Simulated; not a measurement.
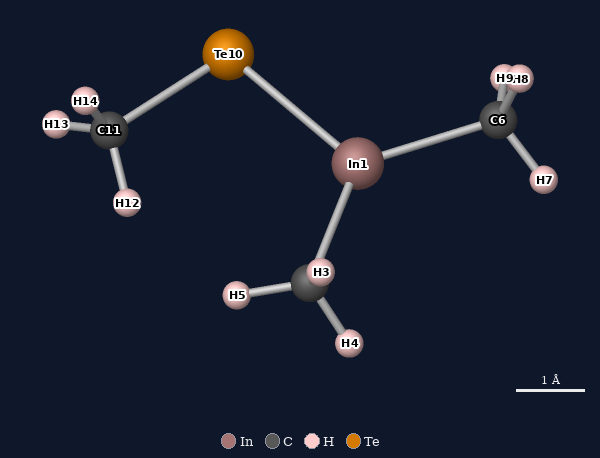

Figure 1. The structure as given in the input (ball-and-stick view, seen at a tilt; atoms are numbered from 1 in the order of the input). Sticks mark near contacts. Bond lengths as drawn: C–H 1.10 to 1.11 Å, C–In 2.18 to 2.19 Å, C–Te 2.20 Å and In–Te 2.74 Å.

Single-point calculation, with input and output: C3H9InTe

C3H9InTe (InMe2(TeMe)), computed with RKS PBE0-D4/def2-TZVP.

The geometry comes from this level: PBE-D4/def2-SVP.

## Log
```
Functional definition: PBE0
  name "PBE0"
  cite "Adamo & Barone, J. Chem. Phys. 110, 6158 (1999) doi:10.1063/1.478522"
  cite "Perdew, Burke & Ernzerhof, Phys. Rev. Lett. 77, 3865 (1996) doi:10.1103/PhysRevLett.77.3865"
  parent pbe
  parameter a = 0.25
  parameter kappa = 0.804
  parameter beta = 0.06672455060314922
  exchange = (1 - a)*pbe_x(kappa = kappa, mu = beta*pi^2/3) + a*exact_x
  correlation = pbe_c(beta = beta)
these checks for a lower state are left out or cut short: starts
1855 factors; their error is unknown
mean field evaluation 1: about -15721.3421 eV, gradient 8.1e1 eV
mean field evaluation 2: about -15723.2792 eV, gradient 2.3e0 eV
mean field evaluation 4: about -15723.4693 eV, gradient 6.4e-1 eV
mean field evaluation 8: about -15723.4698 eV, gradient 2.3e-5 eV
mean field -15723.46980833 eV, -577.8268577056 hartree, gradient 2.3e-5 eV, S^2 0.000000; 0 other end points of the search recorded, 0 dependent functions left out
reference -15723.46984932 eV, -577.8268592118 hartree; 36, 36 occupied and 211, 211 virtual orbitals, 1855 factors
Total energy: -15723.74058259 eV, -577.8368084760 hartree
Checks for a lower state left out: starts
```

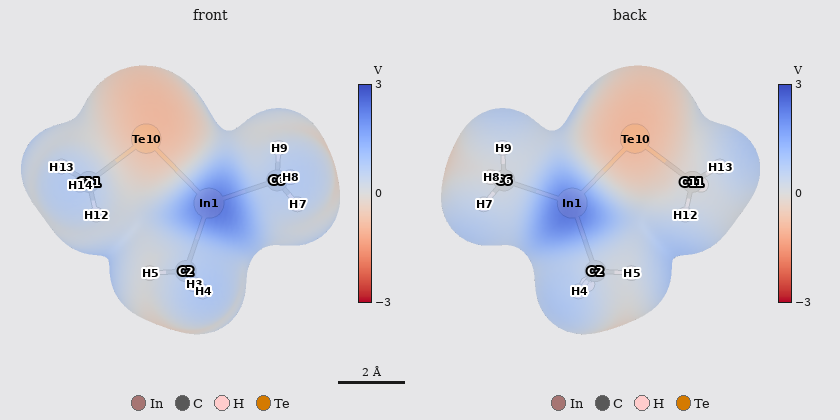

Figure 2. The molecular electrostatic potential painted on the density surface at 0.002 e/bohr³, seen face on and from behind; the colour scale runs from red (negative) to blue (positive).

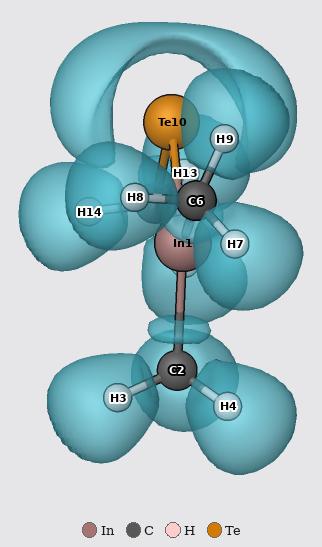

Figure 3. Isosurface of the electron localisation function at 0.8 (cyan), seen at an oblique angle. Core shells and regions of very low density are left out. Values along some short contacts: C–In (2.18 Å): the ELF peaks at about 0.90 in the valence shell of C, 0.7 Å from its nucleus, and drops to about 0.20 between the two atoms. C–Te (2.20 Å): the ELF peaks at about 0.90 between the atoms (localised, shared-pair bonding).

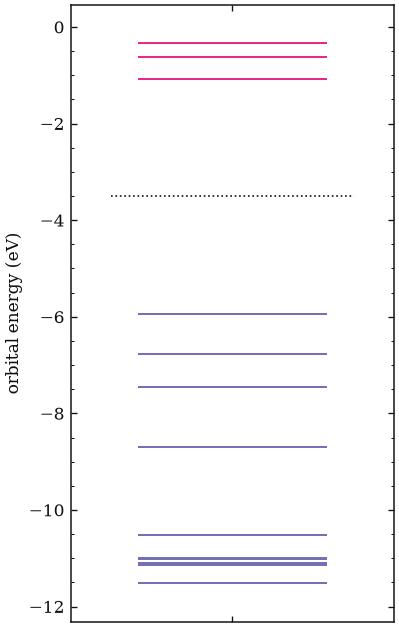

Figure 4. Orbital energies near the frontier; the dotted line parts filled from empty levels, and levels within 0.02 eV of each other stand side by side. Highest filled −5.95 eV, lowest empty −1.07 eV, 4.88 eV apart.

This output came from the following input.

## The input
```yaml
crystal:
  periodic: [false, false, false]
  atoms:
    - {symbol: In, position_ang: [-0.191634, 0.709836, -0.362144]}
    - {symbol: C, position_ang: [1.901127, 0.134297, -0.084534]}
    - {symbol: H, position_ang: [2.340969, 0.754470, 0.721856]}
    - {symbol: H, position_ang: [2.463755, 0.320208, -1.020298]}
    - {symbol: H, position_ang: [1.989931, -0.932434, 0.193652]}
    - {symbol: C, position_ang: [-0.955502, 2.564273, -1.228216]}
    - {symbol: H, position_ang: [-0.275656, 2.927964, -2.023209]}
    - {symbol: H, position_ang: [-1.016085, 3.334538, -0.433106]}
    - {symbol: H, position_ang: [-1.967240, 2.407907, -1.647997]}
    - {symbol: Te, position_ang: [-2.091342, -1.080307, 0.468212]}
    - {symbol: C, position_ang: [-0.711886, -2.593907, 1.259143]}
    - {symbol: H, position_ang: [0.252741, -2.543197, 0.724126]}
    - {symbol: H, position_ang: [-1.177704, -3.582109, 1.092903]}
    - {symbol: H, position_ang: [-0.561483, -2.421539, 2.339613]}
basis:
  gaussian: {orbitals: def2-TZVP, initial_orbitals: start.molden}
hamiltonian: {xc: pbe0, dispersion: d4}
scf: {omitted_lower_state_checks: [starts]}
output: {orbitals: {seedname: orbitals}}
```

Launched with:
```bash
dft run in.yaml --threads 2 --pin off --events-out ev --progress --plain --max-ram 32768MiB --backend cpu
```

## Results in brief

| quantity | value |
| --- | --- |
| outcome | converged |
| total energy | −15723.7406 eV |
| mean-field energy | −15723.4698 eV |
| dispersion energy | −0.2707 eV |
| SCF solution under orbital rotations | stable |
| HOMO | −5.95 eV |
| LUMO | −1.07 eV |
| hardware | 2 CPU threads, shared host |
| wall time | 8 s (CPU time 15 s) |
| peak memory | 0.85 GiB |

Hardware used: 2 threads of AMD EPYC 7R13. The machine was shared, and the program was a development build.
